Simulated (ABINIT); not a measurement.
# The band structure of BaZrO₃

BaZrO₃ (space group Pm3̄m, No. 221), a = 4.191 Å. The bands below were computed with PBE in ABINIT (a plane-wave cutoff of 980 eV). Dots are the computed points. Zero is the top of the valence band.

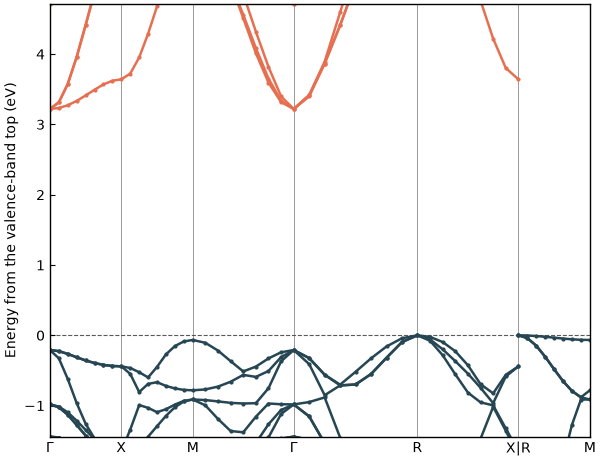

## Read from the plot

1. Where on the path is the highest filled state?
2. Where does the lowest empty state lie?
3. Is the gap on this path direct, and how large is it?

## Answers

1. At R.
2. At Γ.
3. Indirect, 3.22 eV; the smallest vertical gap is 3.43 eV.

PBE as a rule gives too small a gap, so the measured one is probably larger. The run leaves out spin–orbit coupling, which splits some of these bands by up to a few tenths of an eV.

Measured cost of this study's runs, whether or not they are used above (ABINIT, PBE, BaZrO3, 5 atoms, cutoff 36 Ha), all on 4 MPI ranks of Arm Neoverse V2, shared host:

| run | k-mesh | wall time |
| --- | --- | --- |
| SCF | 6×6×6 | 32 s |
| bands | – | 44 s |

Each time is that of one step. Some steps read the files of earlier runs, which need not all be listed here.
